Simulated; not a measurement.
# Bands by layer and vacuum level of monolayer T-ZrS2, strain +5 %, part 2 of 2

Aim: the bands that angle-resolved photoemission would see on monolayer T-ZrS2, strain +5 %, and the vacuum level.

DFT, PBEsol, plane-wave PAW, scalar-relativistic; PAW set soft_1.

So far, gap on the k-mesh (eV): step 2 (relaxation) 1.56.

## 3. Bands by layer

The main run: bands along the zone's path, the projected DOS and the planar potential.

File input.yaml:

```yaml
crystal:
  lattice:
    - [3.8114989929, -3.0e-10, 0.0]
    - [-1.9057494962, 3.3008549545, 0.0]
    - [0.0, 0.0, 17.91564]
  atoms:
    - { symbol: S, position: [0.3333333333, 0.6666666667, 0.5756720863] }
    - { symbol: Zr, position: [0.0, 0.0, 0.5] }
    - { symbol: S, position: [0.6666666667, 0.3333333333, 0.4243279137] }
kpoints:
  mp_grid: { grid: [12, 12, 1] }
scf:
  occupations: { method: fermi_dirac, width: 0.02 }
  n_extra_bands: 8
hamiltonian:
  xc: pbesol
  pseudopotentials: { kind: paw, paw: { folder: soft_1 }, xc_functional: pbe }
output:
  forces: true
  write_potential: true
  volumetric_format: []
  dos:
    projected: true
    de: 0.05
    e_range: [-30, 12]
    method: { smearing: { sigma: 0.12, scheme: gaussian } }
  eigenstates:
    kpoints:
      - [0.33333333, 0.33333333, 0.0]
      - [0.31666667, 0.31666667, 0.0]
      - [0.3, 0.3, 0.0]
      - [0.28333333, 0.28333333, 0.0]
      - [0.26666667, 0.26666667, 0.0]
      - [0.25, 0.25, 0.0]
      # [... 40 more points ...]
      - [0.36666667, 0.26666667, 0.0]
      - [0.35, 0.3, 0.0]
    e_range: [-8.0, 6.0]
    unfold:
      supercell_matrix: [[1, 0, 0], [0, 1, 0], [0, 0, 1]]
      layers:
        axis: 3
        edges: [0.201059, 0.443245, 0.46651, 0.53349, 0.556754, 0.798941]
```

Started as:

```bash
$ dft run input.yaml --threads 4 --pin off --max-ram 11264MiB --backend cpu --events-out ev --progress --plain --runs-dir out
```

Numbers of over 12 decimals in the logs are rounded to 6 here.

The program printed:

```text
[...]
Crystal: 3 atoms, lattice volume = 225.400 Å³
Basis set: ecut = 420 eV, 4415 PW (Γ), exchange–correlation on 54×54×240 points (8 copies of the dense FFT grid, shifted against one another)
Bands: 20, of which v1, the nominal top of the filled ones, is band 12 counted from 1 (11 counted from 0)
Symmetry: 12 space group operations
[...]
k-points: 19 of 144
[...]
SCF iter   1: F=—  HF=-5903.912746 eV  |F-HF|=—  |Δ(HF+E_count)|=         —  Δρ=2.83e-2  dr2=3.08e0  ethr=3.10e-3  ⟨swp⟩=10.3  Hψ=2907  notcnv=0
[...]
SCF iter  10: F=-5902.991928 eV  HF=-5902.991928 eV  |F-HF|=2.02e-9  |Δ(HF+E_count)|=   1.59e-8  Δρ=6.99e-7  dr2=2.46e-9  ethr=4.17e-10  ⟨swp⟩=21.2  Hψ=3405  notcnv=0
SCF 1 converged in 10 iterations: F = -5902.991928 eV  dr2 = 2.46e-9
[...]
NSCF: frozen V_eff on 48 k-points
SCF converged after 10 iterations
Free energy (F): -5902.991928 eV
[...]
Internal energy: -5902.991928 eV  (E = F + TS)
E sigma→0 (E₀):  -5902.991928 eV
Fermi energy:    -1.808629 eV
[...]
--- Forces (eV/Å), atoms counted from 1 ---
  atom   1  S     -0.00000000     0.00000000     0.03229025
  atom   2  Zr     0.00000000     0.00000000     0.00000000
  atom   3  S      0.00000000    -0.00000000    -0.03229025
  max |Σ_I F_I| component: 1.85e-17 eV/Å
--- Band table (eV; the first three rows and the last of 19) ---
  k-point 0: bands = [... 8 lower, -5.3440, -3.0409, -2.5939, -2.5939, -0.9324, -0.9324, 0.3109, 2.9198, ... 4 higher]
  k-point 1: bands = [... 8 lower, -5.2970, -3.0306, -2.8934, -2.7824, -0.8326, -0.7015, 0.4010, 2.4553, ... 4 higher]
  k-point 2: bands = [... 8 lower, -5.1726, -3.8344, -3.1357, -2.6822, -0.7908, -0.2451, 0.5900, 1.9903, ... 4 higher]
  k-point 18: bands = [... 8 lower, -5.5324, -4.0299, -4.0299, -3.8364, -0.4839, 0.5911, 0.5911, 2.6412, ... 4 higher]
```

The job ended after 2.9 s (4 threads of Intel Xeon Platinum 8375C at 2.90GHz (Ice Lake), shared host; peak memory 0.57 GiB; 11 s of CPU time).

Reading the cycles: dr2 is the Hartree energy of the density residual (eV), the measure of convergence; HF is the Harris–Foulkes estimate of the energy, which meets the free energy F at convergence.

This step gave:

- free energy: -5902.9919 eV
- Fermi energy: -1.809 eV
- gap on the k-mesh: 1.566 eV
- zero of energy: valence-band maximum
- share of occupied states in no projected shell: 0.006 of the occupied states in the window
- ionisation potential, upper face: 6.649 eV
- upper vacuum level less the lowest empty level (Kohn–Sham affinity): 5.082 eV
- ionisation potential, lower face: 6.649 eV

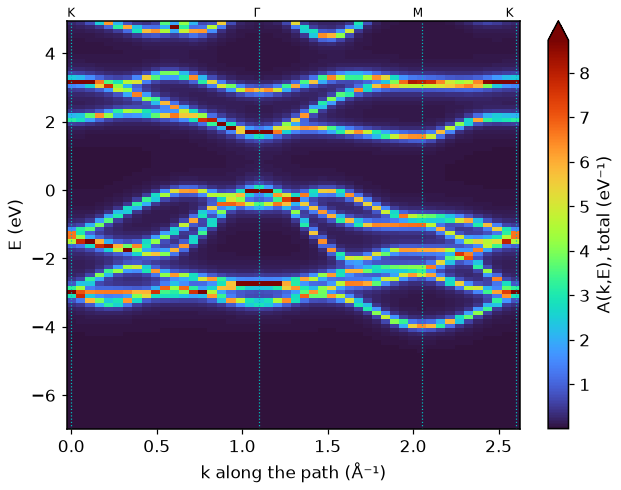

A(k,E), total over k along the path and E. Zero: valence-band maximum.

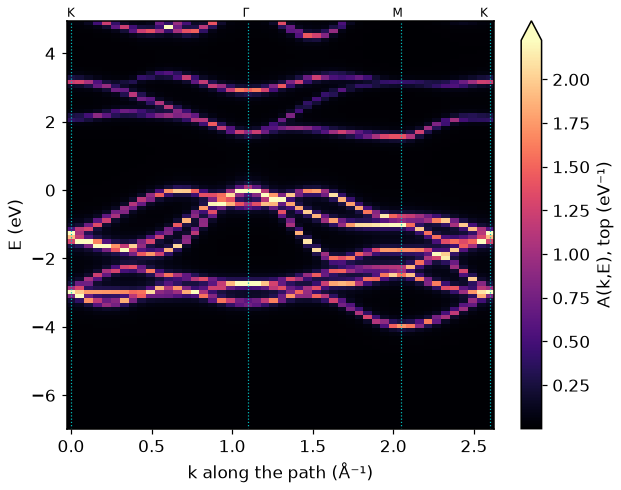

A(k,E), top over k along the path and E. Zero: valence-band maximum.

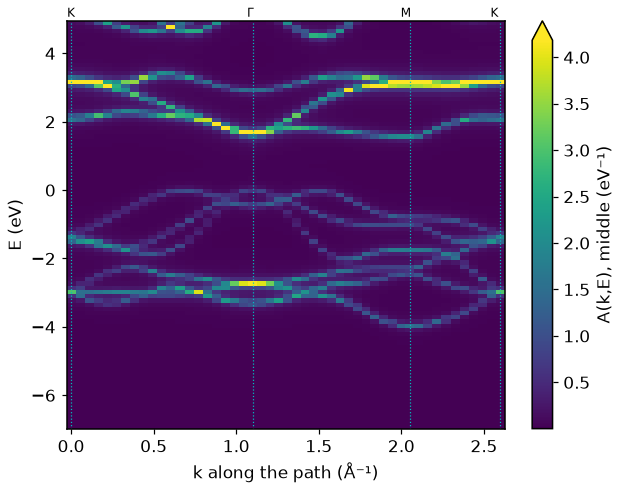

A(k,E), middle over k along the path and E. Zero: valence-band maximum.

Peaks of A(k,E) at the labelled points: for each region the eleven nearest the zero at most, each over 6 % of that point's highest, and the highest may be left out; weight and spread sum the levels within three half widths or 0.3 eV, so near peaks share levels. Peaks of the spectral function, the first 40 of 58 rows:

```csv
point,weight on,E (eV),A (1/eV),weight near the peak,rms spread of levels (eV)
K,total,-2.99,15.54,3,0.028
K,total,-1.43,13.15,3,0.091
K,total,-1.23,6.975,3,0.091
K,total,2.11,6.347,1,0
K,total,3.19,12.76,2,0
K,top,-2.99,4.435,0.878,0.028
K,top,-1.43,3.632,0.932,0.095
K,top,-1.23,2.612,0.932,0.095
K,top,2.11,0.775,0.122,0
K,top,3.19,1.38,0.216,0
K,middle,-2.99,3.14,0.573,0.025
K,middle,-1.43,3.852,0.664,0.057
K,middle,-1.25,0.654,0.664,0.057
K,middle,2.11,3.171,0.5,0
K,middle,3.19,7.654,1.201,0
Γ,total,-3.29,6.474,1,0
Γ,total,-2.75,12.69,2,0
Γ,total,-0.45,6.388,1,0
Γ,total,0.01,12.69,2,0
Γ,total,1.67,12.69,2,0
Γ,total,2.91,6.402,1,0
Γ,top,-3.29,1.652,0.256,0
Γ,top,-2.75,2.598,0.409,0
Γ,top,-0.45,1.81,0.281,0
Γ,top,0.01,4.7,0.742,0
Γ,top,1.67,1.2,0.188,0
Γ,top,2.91,1.622,0.254,0
Γ,middle,-3.29,2.353,0.364,0
Γ,middle,-2.75,4.464,0.704,0
Γ,middle,-0.45,1.325,0.21,0
Γ,middle,0.01,0.837,0.129,0
Γ,middle,1.67,6.765,1.068,0
Γ,middle,2.91,1.518,0.236,0
M,total,-3.95,6.269,1,0
M,total,-2.45,6.934,2,0.085
M,total,-2.29,6.827,2,0.085
M,total,-1.77,6.299,1,0
M,total,-1.01,6.739,2,0.1
M,total,-0.81,6.752,2,0.1
M,total,1.57,6.388,1,0
```

The DOS has structure finer than the step of the table below, so its rows give means over 2 eV, whole bins alone (the curve runs from -28.7 to 6.06 eV). Peaks (eV: height): total -26.8: 22.9, -11.0: 7.73, -2.8: 5.85, 3.2: 7.75; S 3p -2.8: 4.08, -1.7: 3.61, -0.9: 2.82, -0.1: 2.63; S 3s -11.0: 6.67; Zr 4d -2.9: 1.44, 2.1: 2.81, 3.2: 6.40, 5.1: 2.13; Zr 5s -11.4: 0.312, -3.3: 0.180, -2.8: 0.157, 3.2: 0.154.

* holds the states left over by the projection beside any projected weight of its own. DOS against E, zero at the valence-band maximum; means over each step; values in states/eV/cell:

```csv
E (eV),total,S 3p,S 3s,Zr 4d,Zr 5s,Zr 5p*,Zr 4p
-26,2.80,0.0363,0.0109,0.00234,0.00281,0,2.74
-24,0,0,0,0,0,0,0
-22,0,0,0,0,0,0,0
-20,0,0,0,0,0,0,0
-18,0,0,0,0,0,0,0
-16,0,0,0,0,0,0,0
-14,0,0,0,0,0,0,0
-12,1.39,0.0121,1.09,0.136,0.144,0.0132,0
-10,0.606,0.00304,0.542,0.0473,0.00475,0.00868,0
-8,0,0,0,0,0,0,0
-6,0,0,0,0,0,0,0
-4,1.05,0.688,0.0257,0.255,0.0692,0.0140,0
-2,3.65,2.66,0.0664,0.807,0.0536,0.0636,0
0,1.30,1.20,0.00782,0.0753,0.00268,0.0211,0
2,1.73,0.292,0.0146,1.35,0.0245,0.0529,0
4,1.93,0.374,0.0391,1.37,0.0227,0.124,0
```

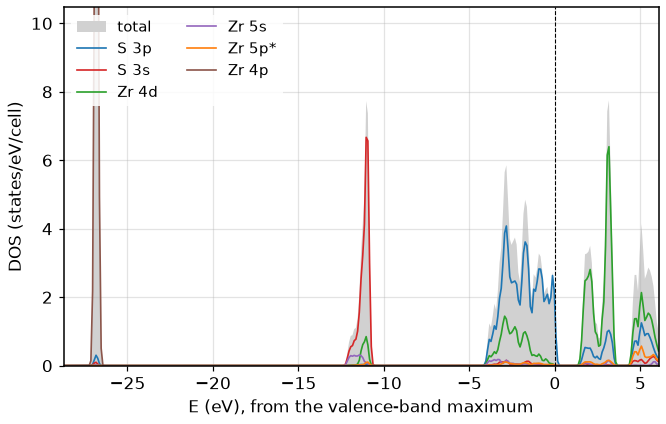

DOS, plotted against E. The peaks of deep states run off the scale.

Simulated valence spectra by photon energy, shown to 13 eV, since a deeper line would dwarf them at some energies; the 100 % can be that line's tail at the edge; this run's widths, added to any smearing of the DOS itself: Gaussian 0.6 eV, Lorentzian 0.1 eV. Intensity against binding energy, zero at the valence-band maximum; values in % of the maximum within 13 eV:

| binding energy (eV) | 21.2 eV | 40.8 eV | 400 eV | 1486.7 eV | 9251.7 eV |
| --- | --- | --- | --- | --- | --- |
| 0 | 18.0 | 17.1 | 24.5 | 10.1 | 2.18 |
| 2 | 80.2 | 79.7 | 72.3 | 33.3 | 8.33 |
| 4 | 14.9 | 15.0 | 13.3 | 6.46 | 2.50 |
| 6 | 0.330 | 0.396 | 0.373 | 0.216 | 0.117 |
| 8 | 0.127 | 0.282 | 0.294 | 0.238 | 0.201 |
| 10 | - | 1.65 | 1.99 | 1.99 | 1.98 |
| 12 | - | 11.1 | 15.0 | 15.9 | 18.0 |

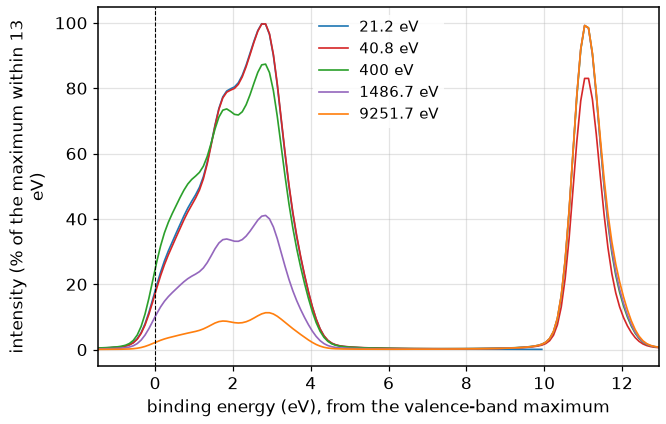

Intensity, plotted against binding energy.

Maxima picked by a test of local sharpness, so broad peaks and shoulders can be missing; peaks within 0.45 eV of a curve's cut are left out. Valence peaks, by row:

| photon energy (eV) | binding energy (eV) | height (% of the maximum within 13 eV) | main shell | its share (%) |
| --- | --- | --- | --- | --- |
| 21.2 | 2.765 | 100 | Zr 4d | 64.94 |
| 40.8 | 26.81 | 604.6 | Zr 4p | 99.65 |
| 40.8 | 11.06 | 83.86 | S 3s | 68.47 |
| 40.8 | 2.815 | 100 | Zr 4d | 65.35 |
| 400 | 26.81 | 329.1 | Zr 4p | 99.12 |
| 400 | 11.06 | 100 | S 3s | 86.41 |
| 400 | 2.815 | 87.63 | S 3p | 60.42 |
| 400 | 1.815 | 73.73 | S 3p | 66.04 |
| 1487 | 26.81 | 507.3 | Zr 4p | 99.65 |
| 1487 | 11.06 | 100 | S 3s | 92.24 |
| 1487 | 2.815 | 41.16 | S 3p | 50.98 |
| 1487 | 1.815 | 33.88 | S 3p | 56.97 |
| 9252 | 26.81 | 496.9 | Zr 4p | 99.75 |
| 9252 | 11.06 | 100 | S 3s | 96.75 |
| 9252 | 2.865 | 11.33 | S 3p | 36.73 |
| 9252 | 1.765 | 8.754 | S 3p | 44.27 |

From the valence-band maximum. Table of planar mean, electrostatic potential by z:

```
z (Å)  planar mean, electrostatic potential (eV)
    0                                       6.65
    2                                       6.65
    4                                       6.65
    6                                       6.41
    8                                      -5.90
   10                                      -5.71
   12                                       6.46
   14                                       6.65
   16                                       6.65
```

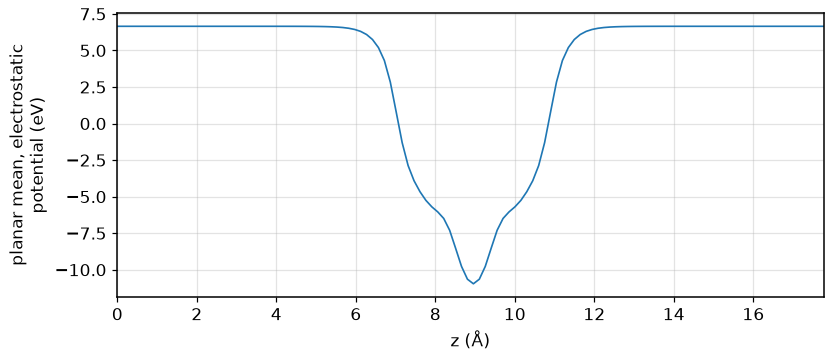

Planar mean, electrostatic potential, plotted against z.

The intensity has structure finer than the step of the table below, so its rows give means over 2 eV, whole bins alone (the curve runs from -28.7 to 1.46 eV). Peaks (eV: height): S K-beta -2.6: 99.9; S K-beta, E along x -2.6: 112; S K-beta, E along y -2.6: 112; S K-beta, E along z -1.7: 111, -0.4: 99.4; S L2,3 -11.0: 99.5.

Shapes are the site's partial DOS without matrix elements, which overweights lines from ligand s bands. The intensity by emission energy less the core level's binding energy, zero at the valence-band maximum; means over each step; values in % of the unpolarised maximum:

```
emission energy less the core level's binding energy (eV)  S K-beta  S K-beta, E along x  S K-beta, E along y  S K-beta, E along z   S L2,3  Zr L-beta2
                                                      -26      1.03                 1.13                 1.13                0.810    0.229       0.433
                                                      -24     0.121                0.126                0.126                0.111  0.00540       0.332
                                                      -22     0.105                0.107                0.107                0.102  0.00671       0.396
                                                      -20     0.120                0.121                0.121                0.118  0.00988       0.519
                                                      -18     0.148                0.149                0.149                0.146   0.0165       0.739
                                                      -16     0.193                0.193                0.193                0.193   0.0339        1.21
                                                      -14     0.276                0.270                0.270                0.289    0.116        2.77
                                                      -12     0.767                0.595                0.595                 1.11     27.3        14.2
                                                      -10     0.760                0.704                0.704                0.872     15.1        12.3
                                                       -8      1.10                 1.13                 1.13                 1.02   0.0871        4.99
                                                       -6      2.90                 3.10                 3.10                 2.51   0.0335        9.52
                                                       -4      34.5                 38.3                 38.3                 27.1    0.707        48.4
                                                       -2      95.9                 99.2                 99.2                 89.3     1.70        85.4
                                                        0      47.9                 40.1                 40.1                 63.4    0.229        26.2
```

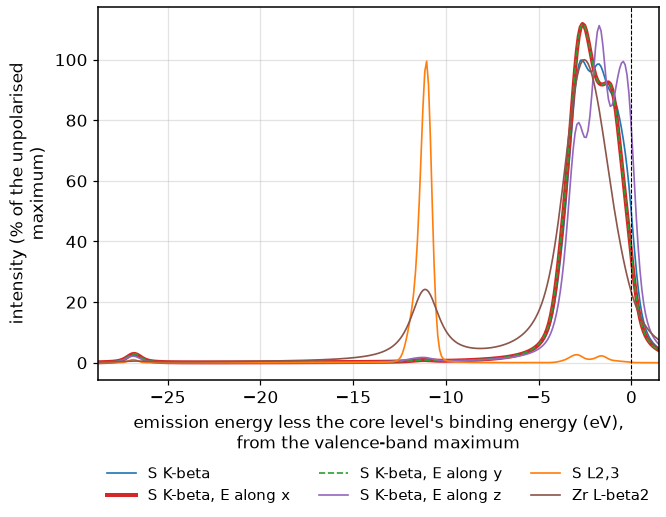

Intensity, plotted against emission energy less the core level's binding energy.

Window up to 6.1 eV. Shell moments, by row:

| element | shell | occupied states an atom | centre of occupied part (eV) | rms width of occupied part (eV) | centre up to the window's top (eV) | rms width up to the window's top (eV) |
| --- | --- | --- | --- | --- | --- | --- |
| S | 3s | 1.743 | -10.77 | 2.496 | -9.555 | 4.849 |
| S | 3p | 4.593 | -2.092 | 2.581 | -0.9338 | 3.395 |
| Zr | 5s | 0.5548 | -7.86 | 4.775 | -5.579 | 6.31 |
| Zr | 4p | 5.884 | -26.82 | 0.0984 | -26.82 | 0.0984 |
| Zr | 5p* | 0.2411 | -3.591 | 3.659 | 2.449 | 4.183 |
| Zr | 4d | 2.646 | -3.624 | 3.28 | 1.468 | 3.775 |

The broadened DOS, unweighted empty DOS has structure finer than the step of the table below, so its rows give means over 0.5 eV, whole bins alone (the curve runs from -0.940 to 5.46 eV). Peaks (eV: height): 1.96: 2.69, 3.16: 4.41, 5.16: 3.00.

Broadened DOS, unweighted empty DOS against E, zero at the valence-band maximum; means over each step:

| E (eV) | broadened DOS, unweighted empty DOS (states/eV/cell) |
| --- | --- |
| 0.0 | 0 |
| 0.5 | 5.3e-4 |
| 1.0 | 0.0854 |
| 1.5 | 1.20 |
| 2.0 | 2.51 |
| 2.5 | 2.02 |
| 3.0 | 3.87 |
| 3.5 | 2.18 |
| 4.0 | 0.267 |
| 4.5 | 1.33 |
| 5.0 | 2.81 |

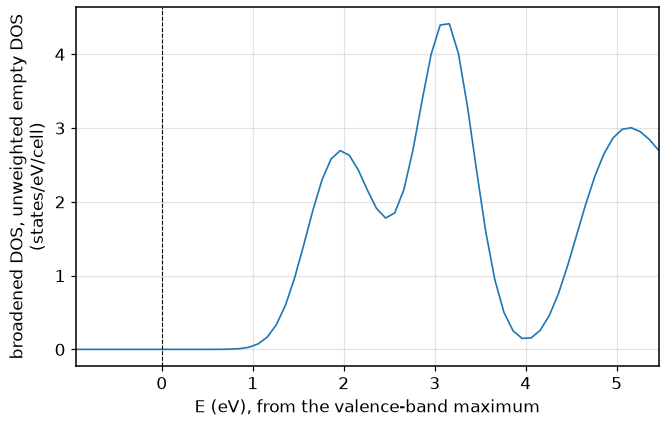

Broadened DOS, unweighted empty DOS against E.

Recipe: projected DOS times atomic cross section and asymmetry factor (unpolarised light, 54.7° from the beam), occupied states only, Fermi edge at 300 K, a Lorentzian width of 0.1 eV growing by 0 eV per eV of binding energy, and a resolution of 0.6 eV. Each atom is damped by exp[−depth/(λ cos θ)], θ = 30° from the normal, λ from the universal curve. Curves are cut 10 eV under the photon energy, above any shell that the free atom's threshold puts out of reach, or at the lower edge of the window: 10 eV at 21.2 eV, 28.8 eV at 40.8 eV, 28.8 eV at 400 eV, 28.8 eV at 1486.7 eV and 28.8 eV at 9251.7 eV. A star in tables and legends marks shells that hold the states left over by the projection (0.6 % of the filled ones), a stand-in for orbitals that the files don't project on. Matrix elements of the solid and inelastic losses aren't modelled, nor non-dipole terms, which matter above 3 keV.

How the area divides among the shells (%):

| shell | 21.2 eV | 40.8 eV | 400 eV | 1486.7 eV | 9251.7 eV |
| --- | --- | --- | --- | --- | --- |
| S 3s | 0.0 | 7.6 | 15.3 | 16.1 | 19.8 |
| S 3p | 43.9 | 13.0 | 28.2 | 11.0 | 2.6 |
| Zr 5s | 0.0 | 0.2 | 0.4 | 0.6 | 1.7 |
| Zr 4p | 0.0 | 58.7 | 42.6 | 65.2 | 74.5 |
| Zr 4d | 56.0 | 20.5 | 13.4 | 7.0 | 1.3 |

Cross sections used, in Mb an electron:

| shell | 21.2 eV | 40.8 eV | 400 eV | 1486.7 eV | 9251.7 eV |
| --- | --- | --- | --- | --- | --- |
| S 3s | - | 0.21 | 0.013 | 9.8e-4 | 1.0e-5 |
| S 3p | 1.1 | 0.14 | 0.0092 | 2.5e-4 | 5.0e-7 |
| Zr 5s | 0.033 | 0.038 | 0.0021 | 2.2e-4 | 5.6e-6 |
| Zr 4p | - | 1.0 | 0.022 | 0.0024 | 2.3e-5 |
| Zr 4d | 5.5 | 0.79 | 0.015 | 5.6e-4 | 8.7e-7 |

Regions along c: top from 10.0 to 14.3 Å, middle from 8.4 to 9.6 Å.

States with weight above 0.08 nearest the zero at K of the zone, within the window kept, -4.0 to 4.9 eV (levels that the program groups as degenerate share a row):

```csv
E (eV),"weight, total","weight, top","weight, middle"
-3.00,2.00,0.55,0.43
-2.94,1.00,0.32,0.14
-1.44,2.00,0.55,0.60
-1.24,1.00,0.39,0.06
2.11,1.00,0.12,0.50
3.19,2.00,0.22,1.20
```

States with weight above 0.08 nearest the zero at Γ of the zone, within the window kept, -4.0 to 4.9 eV (levels that the program groups as degenerate share a row):

| E (eV) | weight, total | weight, top | weight, middle |
| --- | --- | --- | --- |
| -3.29 | 1.00 | 0.26 | 0.36 |
| -2.75 | 2.00 | 0.41 | 0.70 |
| -0.45 | 1.00 | 0.28 | 0.21 |
| 0.00 | 2.00 | 0.74 | 0.13 |
| 1.66 | 2.00 | 0.19 | 1.07 |
| 2.90 | 1.00 | 0.25 | 0.24 |

States with weight above 0.08 nearest the zero at M of the zone, within the window kept, -4.0 to 4.9 eV (levels that the program groups as degenerate share a row):

```csv
E (eV),"weight, total","weight, top","weight, middle"
-3.96,1.00,0.27,0.24
-2.46,1.00,0.33,0.17
-2.29,1.00,0.27,0.20
-1.76,1.00,0.28,0.29
-1.01,1.00,0.33,0.13
-0.81,1.00,0.32,0.20
1.57,1.00,0.22,0.32
3.09,1.00,0.03,0.80
3.16,1.00,0.06,0.65
```

The largest force component on a free atom is 0.032 eV/Å, a little over the usual target of 0.03 eV/Å.

## 4. Summary of results

```json
{
 "ionisation potential": "6.65 eV",
 "electron affinity (Kohn–Sham)": "5.08 eV"
}
```

What this shows: The valence top of monolayer T-ZrS2, strain +5 % lies 6.65 eV below the vacuum and the lowest empty level 5.08 eV. The gap on the path is indirect, from Γ to M. At 21.2 eV the valence spectrum has its highest listed peak within 9.55 eV at 2.8 eV (Zr 4d). At 1486.7 eV the valence spectrum has its highest listed peaks within 13 eV at 1.8 eV (S 3p), 2.8 eV (S 3p) and 11.1 eV (S 3s), and the deeper Zr 4p line at 26.8 eV is higher still (without the spin–orbit splitting that a measurement shows). The shell named is the one with most of the intensity, cross sections included, not always the one with most states there. The strain counts from the parent's lattice, not from this functional's own. The affinity uses the Kohn–Sham gap, which is too small, so the true affinity is lower and the true ionisation potential usually higher.

[Logs are printed without paths, hosts, clocks, repeated set-up lines and the standing remarks that a program may print on its own settings, such as how far it seeks lower states.]

[Hosts, paths, dates, database ids (printed as entryN), source tags and the programs' standing remarks are cut or masked in the printed files.]

[Maps of the electrostatic potential energy from the program leave out the sawtooth potential of an applied field or a dipole correction, so their vacuum need not be flat; work functions include it.]
